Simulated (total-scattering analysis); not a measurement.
# Amorphous Fe₄₇Ni₃₆Cr₁₆: partial g(r) and coordination numbers

Amorphous Fe₄₇Ni₃₆Cr₁₆ at 300 K, in a periodic box of 400 atoms; classical molecular dynamics, 2NN MEAM potential (Wang, Kwon, Kim and Lee, npj Comput. Mater. 9, 60 (2023)). The density is 7.74 g/cm³. All curves are averages over 8.0 ps. How it was made: 400 atoms placed at random at 7.19 g/cm³, melted at 2940 K for 8 ps, cooled at 100 K/ps. So fast a quench leaves no time for crystals.

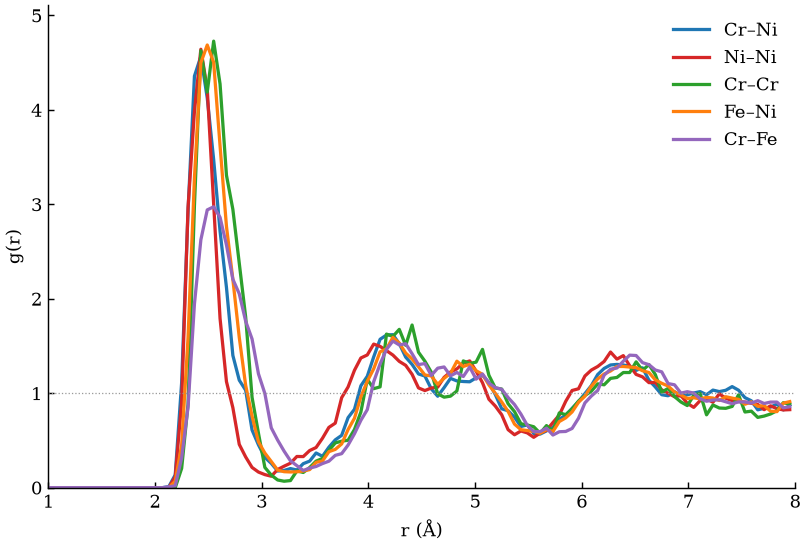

The Cr–Ni curve has its first peak at 2.41 Å and its first minimum at 3.26 Å. Counting up to there gives 4.61 Ni atoms around each Cr. The count from the other side follows from the composition: 4.61 × 0.163/0.365 = 2.05 Cr around each Ni. g(r) doesn't fall to zero there (it stays at 0.20), so the count depends somewhat on where the shell is taken to end. At larger r the curves settle towards 1, since the order is only local. Fe–Fe is not drawn, to keep the plot readable.

| pair a–b | first peak (Å) | end of the first shell (Å) | g there | b around a | a around b |
| --- | --- | --- | --- | --- | --- |
| Cr–Ni | 2.41 | 3.26 | 0.20 | 4.61 | 2.05 |
| Ni–Ni | 2.42 | 3.08 | 0.16 | 3.47 | 3.47 |
| Cr–Cr | 2.45 | 3.22 | 0.09 | 2.29 | 2.29 |
| Fe–Ni | 2.49 | 3.32 | 0.17 | 5.01 | 6.49 |
| Cr–Fe | 2.53 | 3.42 | 0.21 | 6.23 | 2.14 |
| Fe–Fe | 2.57 | 3.56 | 0.27 | 6.74 | 6.74 |

Cost of the run (LAMMPS, dynamics of 37787 steps in all, Cr65Fe189Ni146, 400 atoms): 4.3 min of wall time on 1 thread of Arm Neoverse V1, shared host.
